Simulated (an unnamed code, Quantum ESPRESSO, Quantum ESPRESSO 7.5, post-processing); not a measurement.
# Al(111), 5 layers: capacitance across a vacuum gap

Aim: potential against charge for Al(111), 5 layers facing a metal electrode, and the capacitance that follows.

Program: Quantum ESPRESSO 7.5. Level of theory: plane-wave DFT, PBE, GBRV ultrasoft pseudopotentials (geometry by the unnamed code with PAW datasets; geometry under PBE). Results are calculated unless marked as measured.

Experimental background.

“Properties of real metallic surfaces: Effects of density functional semilocality and van der Waals nonlocality” (2017, arxiv:1702.08515) quotes from earlier work for Al (clean (111) face): work function (clean (111) face) 4.32 eV.

This is a report of a sequence of runs, with most program output left out.

### 1. Set-up

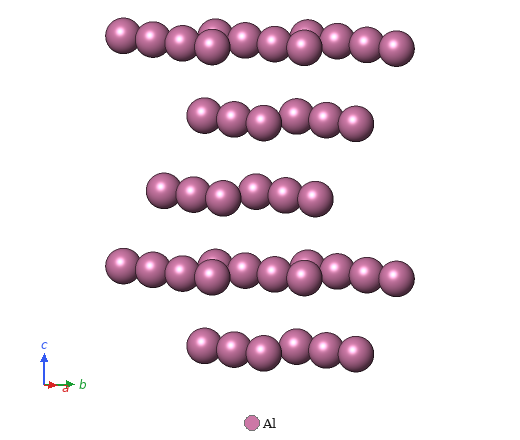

The cell as given, from the side, with the c axis up (aluminium pink). 3×2×1 cells are drawn. Some periodic images of atoms are drawn too.

The cell holds 5 atoms: 5 Al. Cell: a = 2.864 Å, b = 2.864 Å, c = 24.353 Å, α = 90.0°, β = 90.0°, γ = 60.0°. It derives from Al. Vacuum lies along c.

### 2. Geometry from the unnamed code

A relaxation in the unnamed code fixes the structure of this slab for the runs on it.

Contents of input.yaml:

```yaml
crystal:
  lattice:
    - [2.8637824638, 0.0, 0.0]
    - [1.4318912319, 2.4801083646, 0.0]
    - [0.0, 0.0, 24.3530743609]
  atoms:
    - { symbol: Al, position: [0.6666666667, 0.6666666667, 0.3079693302] }
    - { symbol: Al, position: [0.0, 0.0, 0.4039846651] }
    - { symbol: Al, position: [0.3333333333, 0.3333333333, 0.5] }
    - { symbol: Al, position: [0.6666666667, 0.6666666667, 0.5960153349] }
    - { symbol: Al, position: [0.0, 0.0, 0.6920306698] }
kpoints:
  mp_grid: { grid: [12, 12, 1] }
hamiltonian:
  xc: pbe
scf:
  occupations: { method: fermi_dirac, width: 0.1 }
  convergence: { dr2_threshold: 1.0e-08 }
efield:
  axis: 3
  dipole_correction: true
  ramp_position: 0.97
  ramp_width: 0.04
relax:
  f_tol: 0.01
  constraints: [{ sites: [0, 1, 2] }]
output:
  write_potential: true
  write_density: true
  volumetric_format: npy
```

Command:

```bash
> dft run input.yaml --threads 2 --pin off --max-ram 4096MiB --backend cpu --events-out ev --progress --plain --runs-dir out
```

The job ended after 5.2 s (2 threads of Arm Neoverse V2, shared host; peak memory 0.35 GiB).

The steps of the relaxation:

```tsv
step	energy less that of the first step (eV)	largest force component (eV/Å)
1	0.0000	0.0775
2	-0.0007	0.0242
3	-0.0007	0.0006
```

Forces are held to the 6 operations that the run works with; a distortion that breaks them can't arise in this run.

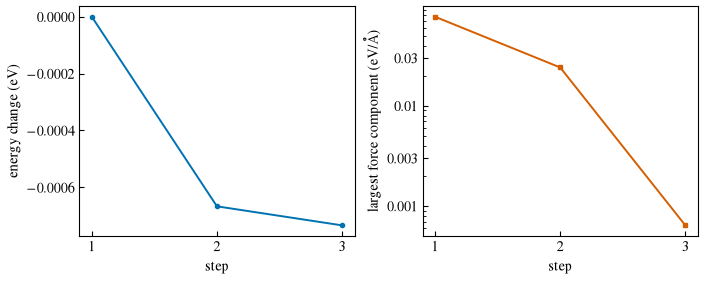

Energy and largest force along the relaxation.

The atoms that moved most (Å):

```tsv
atom	dx	dy	dz	length
Al5	0.000	0.000	0.014	0.014
Al4	0.000	0.000	-0.008	0.008
```

The relaxed structure:

```xyz
5
Lattice="2.8638 0.0000 0.0000 1.4319 2.4801 0.0000 0.0000 0.0000 24.3531" Properties=species:S:1:pos:R:3
Al    2.8638    1.6534    7.5000
Al    0.0000    0.0000    9.8383
Al    1.4319    0.8267   12.1765
Al    2.8638    1.6534   14.5065
Al    0.0000    0.0000   16.8676
```

 Held were the atoms numbered 1, 2 and 3; the forces quoted are those on the free ones.

Read from the output:

| Property | Result |
| --- | --- |
| free energy | -2686.8254 eV |
| energy at zero smearing | -2686.7907 eV |
| smearing term TS | 0.06927 eV |
| Fermi energy | 1.695 eV |
| symmetry operations | 6 |
| work function of the upper face | 4.116 eV |
| work function of the lower face | 4.121 eV |
| dipole along the normal | 2.09e-4 e·Å |

### 3. Ground state: charge -0.0213 e

ESM with bc3 puts vacuum below and a metal electrode at the cell's upper end, z = c/2, which holds the counter charge and sets the zero of potential. tot_charge counts missing electrons, so a negative value adds electrons. The energies and forces that the log prints for charged cells are not used here.

Level of this step: plane-wave DFT, PBE, GBRV ultrasoft pseudopotentials (Quantum ESPRESSO 7.5).

Contents of q0.in:

```
&control
  prefix = 'q0'
  outdir = './out'
  pseudo_dir = './pseudo'
  calculation = 'scf'
  tprnfor = .true.
/
&system
  ibrav = 0
  nat = 5
  ntyp = 1
  ecutwfc = 40
  ecutrho = 200
  occupations = 'smearing'
  smearing = 'mv'
  degauss = 0.02
  assume_isolated = 'esm'
  esm_bc = 'bc3'
  tot_charge = -0.0213
/
&electrons
  conv_thr = 1e-08
  mixing_beta = 0.4
  electron_maxstep = 120
  mixing_mode = 'local-TF'
/
ATOMIC_SPECIES
  Al  26.9815  al_pbe_v1.uspp.F.UPF
CELL_PARAMETERS angstrom
  2.86378246382125 0.00000000000000 0.00000000000000
  1.43189123191063 2.48010836458159 0.00000000000000
  0.00000000000000 0.00000000000000 24.35307436090000
ATOMIC_POSITIONS crystal
  Al  0.666666666667 0.666666666667 -0.130734373337
  Al  0.000000000000 0.000000000000 -0.034719038437
  Al  0.333333333333 0.333333333333 0.061296296463
  Al  0.666666666667 0.666666666667 0.156969526821
  Al  0.000000000000 -0.000000000000 0.253922105430
K_POINTS automatic
  12 12 1 0 0 0
```

Command:

```bash
> OMP_NUM_THREADS=1 mpirun -n 2 pw.x -nk 2 -in q0.in > q0.out
```

Hardware: 2 MPI ranks.

Read from the output:

* Fermi energy: -1.842 eV
* vacuum line at the lower end of the cell, over the Fermi level: 4.106 eV
* slope of the potential above: -0.5420 eV/Å
* vacuum line at the upper end of the cell, over the Fermi level: 1.842 eV

The potential energy, planar mean oscillates, so the rows of the table below give means over windows of 2.37 Å about each position, cut where the curve ends. Its maxima inside the range that stand out by 2 % of the span (Å: eV): -2.0: -0.486, 0.3: -0.462, 2.7: -0.543, 5.0: -0.376, 8.5: 3.60. Its minima: -3.2: -14.2, -0.8: -14.1, 1.5: -14.2, 3.8: -14.2, 6.2: -14.2.

Electrostatic potential energy of an electron; zero at the Fermi level. Table of potential energy, planar mean by z; means over each step:

```tsv
z (Å)	potential energy, planar mean (eV)
-10.99	4.11
-8.62	4.10
-6.26	4.02
-3.89	-4.75
-1.52	-6.78
0.85	-6.77
3.22	-6.77
5.59	-6.64
7.96	2.02
10.33	2.83
```

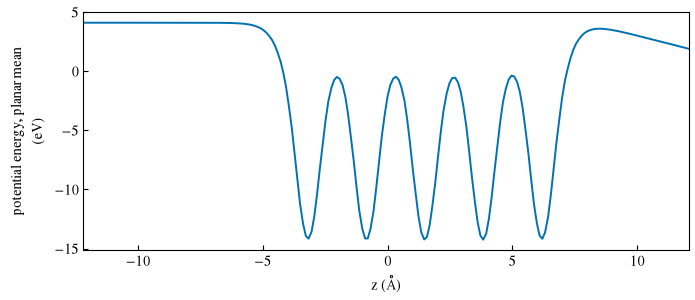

Potential energy, planar mean, plotted against z.

Routines nest. By routine:

```tsv
routine	calls
PWSCF	1
electrons	1
c_bands	39
cegterg	390
h_psi	2208
fftw	33572
vloc_psi	2208
mix_rho	39
ffts	4315
sum_band	39
calbec	2638
v_of_rho	40
h_psi:calbec	2208
add_vuspsi	2208
```

The run needed 39 iterations to bring the estimated error under 1e-08 Ry.

Inside the slab this potential holds the local part of the pseudopotentials, which can be repulsive at the nuclei; only its value in the vacuum has a meaning of its own.

Gauss's law asks for a slope of 180.95 q/A = -0.543 eV/Å in the gap; the run gives -0.542.

### 4. SCF with pw.x: charge -0.0107 e

The charge is stepped; where the run before has converged, its density is the start.

q1.in, as its differences from the input of step 3:

```diff
@@ -1,3 +1,3 @@
 &control
-  prefix = 'q0'
+  prefix = 'q1'
   outdir = './out'
@@ -18,3 +18,3 @@
   esm_bc = 'bc3'
-  tot_charge = -0.0213
+  tot_charge = -0.0107
 /
@@ -25,2 +25,3 @@
   mixing_mode = 'local-TF'
+  startingpot = 'file'
 /
```

Command:

```bash
> cp -r out/q0.save out/q1.save
> OMP_NUM_THREADS=1 mpirun -n 2 pw.x -nk 2 -in q1.in > q1.out
```

Read from the output:

- Fermi energy: -2.954 eV
- vacuum line at the lower end of the cell, over the Fermi level: 4.107 eV
- slope of the potential above: -0.2723 eV/Å
- vacuum line at the upper end of the cell, over the Fermi level: 2.954 eV

The electrode's potential over the Fermi level goes from 1.842 to 2.954 eV, the far face's from 4.106 to 4.107 eV.

### 5. SCF with pw.x

q2.in, as its differences from the input of step 4:

```diff
@@ -1,3 +1,3 @@
 &control
-  prefix = 'q1'
+  prefix = 'q2'
   outdir = './out'
@@ -18,3 +18,3 @@
   esm_bc = 'bc3'
-  tot_charge = -0.0107
+  tot_charge = 0.0
 /
```

Command:

```bash
> cp -r out/q1.save out/q2.save
> OMP_NUM_THREADS=1 mpirun -n 2 pw.x -nk 2 -in q2.in > q2.out
```

Read from the output:

```
Fermi energy                                                   : -4.102 eV
vacuum line at the lower end of the cell, over the Fermi level : 4.113 eV
slope of the potential above                                   : 1.83e-4 eV/Å
vacuum line at the upper end of the cell, over the Fermi level : 4.102 eV
```

The run needed 34 iterations to bring the estimated error under 1e-08 Ry.

The electrode's potential over the Fermi level goes from 2.954 to 4.102 eV, the far face's from 4.107 to 4.113 eV.

### 6. Ground state: charge 0.0107 e

q3.in, as its differences from the input of step 5:

```diff
@@ -1,3 +1,3 @@
 &control
-  prefix = 'q2'
+  prefix = 'q3'
   outdir = './out'
@@ -18,3 +18,3 @@
   esm_bc = 'bc3'
-  tot_charge = 0.0
+  tot_charge = 0.0107
 /
```

Command:

```bash
> cp -r out/q2.save out/q3.save
> OMP_NUM_THREADS=1 mpirun -n 2 pw.x -nk 2 -in q3.in > q3.out
```

Read from the output:

- Fermi energy: -5.269 eV
- vacuum line at the lower end of the cell, over the Fermi level: 4.108 eV
- slope of the potential above: 0.2727 eV/Å
- vacuum line at the upper end of the cell, over the Fermi level: 5.270 eV

The electrode's potential over the Fermi level goes from 4.102 to 5.270 eV, the far face's from 4.113 to 4.108 eV.

### 7. SCF with pw.x: charge 0.0213 e

q4.in, as its differences from the input of step 6:

```diff
@@ -1,3 +1,3 @@
 &control
-  prefix = 'q3'
+  prefix = 'q4'
   outdir = './out'
@@ -18,3 +18,3 @@
   esm_bc = 'bc3'
-  tot_charge = 0.0107
+  tot_charge = 0.0213
 /
```

Command:

```bash
> cp -r out/q3.save out/q4.save
> OMP_NUM_THREADS=1 mpirun -n 2 pw.x -nk 2 -in q4.in > q4.out
```

This step gave:

```
Fermi energy                                                   : -6.442 eV
vacuum line at the lower end of the cell, over the Fermi level : 4.104 eV
slope of the potential above                                   : 0.5427 eV/Å
vacuum line at the upper end of the cell, over the Fermi level : 6.443 eV
```

The electrode's potential over the Fermi level goes from 5.270 to 6.443 eV, the far face's from 4.108 to 4.104 eV.

### 8. Ground state: charge 0.0426 e

q5.in, as its differences from the input of step 7:

```diff
@@ -1,3 +1,3 @@
 &control
-  prefix = 'q4'
+  prefix = 'q5'
   outdir = './out'
@@ -18,3 +18,3 @@
   esm_bc = 'bc3'
-  tot_charge = 0.0213
+  tot_charge = 0.0426
 /
```

Command:

```bash
> cp -r out/q4.save out/q5.save
> OMP_NUM_THREADS=1 mpirun -n 2 pw.x -nk 2 -in q5.in > q5.out
```

This step gave:

```
Fermi energy                                                   : -8.838 eV
vacuum line at the lower end of the cell, over the Fermi level : 4.100 eV
slope of the potential above                                   : 1.085 eV/Å
vacuum line at the upper end of the cell, over the Fermi level : 8.839 eV
```

The electrode's potential over the Fermi level goes from 6.443 to 8.839 eV, the far face's from 4.104 to 4.100 eV.

Gauss's law asks for a slope of 180.95 q/A = 1.085 eV/Å in the gap; the run gives 1.085.

Each curve counts from the Fermi level of its own run.

The potential energy (potential at -0.0213 e) oscillates, so the rows of the table below give means over windows of 2.37 Å about each position, cut where the curve ends. Its maxima inside the range that stand out by 2 % of the span (Å: eV): -2.0: -0.486, 0.3: -0.462, 2.7: -0.543, 5.0: -0.376, 8.5: 3.60. Its minima: -3.2: -14.2, -0.8: -14.1, 1.5: -14.2, 3.8: -14.2, 6.2: -14.2.

The runs together. Table of potential energy by z; means over each step:

```tsv
z (Å)	potential at -0.0213 e (eV)	potential at -0.0107 e (eV)	potential at 0 e (eV)	potential at 0.0107 e (eV)	potential at 0.0213 e (eV)	potential at 0.0426 e (eV)
-10.99	4.11	4.11	4.11	4.11	4.10	4.10
-8.62	4.10	4.11	4.11	4.11	4.10	4.10
-6.26	4.02	4.02	4.03	4.03	4.02	4.02
-3.89	-4.75	-4.75	-4.74	-4.75	-4.75	-4.75
-1.52	-6.78	-6.78	-6.77	-6.78	-6.78	-6.78
0.85	-6.77	-6.77	-6.76	-6.77	-6.77	-6.77
3.22	-6.77	-6.77	-6.77	-6.77	-6.77	-6.77
5.59	-6.64	-6.64	-6.64	-6.65	-6.65	-6.65
7.96	2.02	2.12	2.22	2.33	2.45	2.71
10.33	2.83	3.45	4.10	4.76	5.44	6.84
```

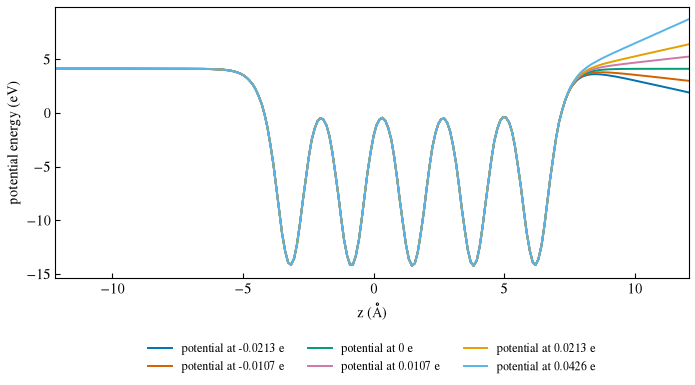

Potential energy, plotted against z.

### 9. Potential against charge, and the capacitance

Read from the output:

| Property | Result |
| --- | --- |
| mean capacitance (straight-line fit) | 2.058 μF/cm² |
| effective gap ε₀/C | 4.302 Å |

Table of electrode's potential less the Fermi level by charge of the slab:

```tsv
charge of the slab (1e13 e/cm²)	electrode's potential less the Fermi level (eV)
-3.00	1.84
-1.51	2.95
0.00	4.10
1.51	5.27
3.00	6.44
6.00	8.84
```

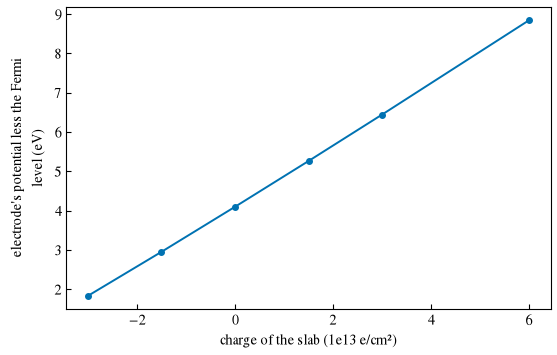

Electrode's potential less the Fermi level against charge of the slab.

Differential capacitance against charge of the slab:

```tsv
charge of the slab (1e13 e/cm²)	differential capacitance (μF/cm²)
-2.25	2.15
-0.75	2.10
0.75	2.07
2.25	2.04
4.50	2.01
```

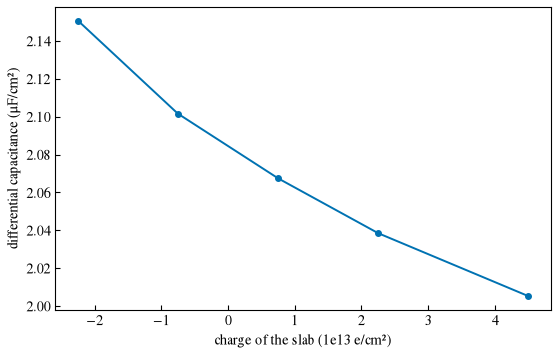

Differential capacitance, plotted against charge of the slab.

### 10. Self-consistent run: constant Fermi level -5.5 eV

GC-SCF turns the question round: the Fermi level is set (gcscf_mu, against the electrode) and the charge is found.

mu0.in, as its differences from the input of step 8:

```diff
@@ -1,3 +1,3 @@
 &control
-  prefix = 'q5'
+  prefix = 'mu0'
   outdir = './out'
@@ -18,10 +18,14 @@
   esm_bc = 'bc3'
-  tot_charge = 0.0426
+  lgcscf = .true.
+  gcscf_mu = -5.5
+  gcscf_conv_thr = 0.001
 /
 &electrons
-  conv_thr = 1e-08
-  mixing_beta = 0.4
-  electron_maxstep = 120
-  mixing_mode = 'local-TF'
-  startingpot = 'file'
+  conv_thr = 1e-09
+  mixing_beta = 0.2
+  electron_maxstep = 160
+  mixing_mode = 'TF'
+  diagonalization = 'rmm-davidson'
+  diago_rmm_conv = .false.
+  diago_full_acc = .true.
 /
```

Command:

```bash
> OMP_NUM_THREADS=1 mpirun -n 2 pw.x -nk 2 -in mu0.in > mu0.out
```

Hardware: 2 MPI ranks.

Numbers from this step:

- Fermi energy: -5.500 eV
- charge found by GC-SCF: 0.01279 e
- vacuum line at the lower end of the cell, over the Fermi level: 4.097 eV
- slope of the potential above: 0.3261 eV/Å
- vacuum line at the upper end of the cell, over the Fermi level: 5.500 eV

The potential energy, planar mean oscillates, so the rows of the table below give means over windows of 2.37 Å about each position, cut where the curve ends. Its maxima inside the range that stand out by 2 % of the span (Å: eV): -2.0: -0.494, 0.3: -0.467, 2.7: -0.546, 5.0: -0.383. Its minima: -3.2: -14.2, -0.8: -14.2, 1.5: -14.2, 3.8: -14.2, 6.2: -14.2.

Electrostatic potential energy of an electron; zero at the Fermi level. The potential energy, planar mean by z; means over each step:

```tsv
z (Å)	potential energy, planar mean (eV)
-10.99	4.10
-8.62	4.10
-6.26	4.01
-3.89	-4.76
-1.52	-6.79
0.85	-6.77
3.22	-6.78
5.59	-6.65
7.96	2.36
10.33	4.90
```

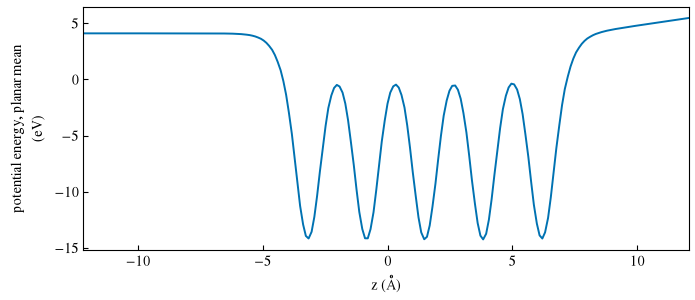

Potential energy, planar mean, plotted against z.

Gauss's law asks for a slope of 180.95 q/A = 0.326 eV/Å in the gap; the run gives 0.326.

### 11. Self-consistent run: constant Fermi level -3.5 eV

mu1.in, as its differences from the input of step 10:

```diff
@@ -1,3 +1,3 @@
 &control
-  prefix = 'mu0'
+  prefix = 'mu1'
   outdir = './out'
@@ -19,3 +19,3 @@
   lgcscf = .true.
-  gcscf_mu = -5.5
+  gcscf_mu = -3.5
   gcscf_conv_thr = 0.001
```

Command:

```bash
> OMP_NUM_THREADS=1 mpirun -n 2 pw.x -nk 2 -in mu1.in > mu1.out
```

Numbers from this step:

* Fermi energy: -3.500 eV
* charge found by GC-SCF: -0.005586 e
* vacuum line at the lower end of the cell, over the Fermi level: 4.110 eV
* slope of the potential above: -0.1421 eV/Å
* vacuum line at the upper end of the cell, over the Fermi level: 3.500 eV

Gauss's law asks for a slope of 180.95 q/A = -0.142 eV/Å in the gap; the run gives -0.142.

### 12. Ground state: between two electrodes with a field of -0.004 Ry/bohr

bc2 puts electrodes at both ends of the cell; esm_efield times the cell length sets the bias between them, and the slab stays neutral.

Contents of bc2.in:

```
&control
  prefix = 'bc2'
  outdir = './out'
  pseudo_dir = './pseudo'
  calculation = 'scf'
  tprnfor = .true.
/
&system
  ibrav = 0
  nat = 5
  ntyp = 1
  ecutwfc = 40
  ecutrho = 200
  occupations = 'smearing'
  smearing = 'mv'
  degauss = 0.02
  assume_isolated = 'esm'
  esm_bc = 'bc2'
  esm_efield = -0.004
/
&electrons
  conv_thr = 1e-07
  mixing_beta = 0.4
  electron_maxstep = 120
  mixing_mode = 'local-TF'
/
ATOMIC_SPECIES
  Al  26.9815  al_pbe_v1.uspp.F.UPF
CELL_PARAMETERS angstrom
  2.86378246382125 0.00000000000000 0.00000000000000
  1.43189123191063 2.48010836458159 0.00000000000000
  0.00000000000000 0.00000000000000 24.35307436090000
ATOMIC_POSITIONS crystal
  Al  0.666666666667 0.666666666667 -0.192328239384
  Al  0.000000000000 0.000000000000 -0.096312904484
  Al  0.333333333333 0.333333333333 -0.000297569584
  Al  0.666666666667 0.666666666667 0.095375660775
  Al  0.000000000000 -0.000000000000 0.192328239384
K_POINTS automatic
  12 12 1 0 0 0
```

Command:

```bash
> OMP_NUM_THREADS=1 mpirun -n 2 pw.x -nk 2 -in bc2.in > bc2.out
```

Read from the output:

| Quantity | Value |
| --- | --- |
| Fermi energy | -5.365 eV |
| slope of the potential below | 0.2179 eV/Å |
| vacuum line at the lower end of the cell, over the Fermi level | 2.861 eV |
| slope of the potential above | 0.2186 eV/Å |
| vacuum line at the upper end of the cell, over the Fermi level | 5.366 eV |

[end of part 1 of 2]

[Logs are printed without paths, hosts, clocks, repeated set-up lines and the standing remarks that a program may print on its own settings, such as how far it seeks lower states.]

[Hosts, paths, dates, database ids (printed as entryN), source tags and the programs' standing remarks are cut or masked in the printed files.]

[Maps of the electrostatic potential energy from the unnamed code leave out the sawtooth potential of an applied field or a dipole correction, so their vacuum need not be flat; planar profiles and work functions include it.]
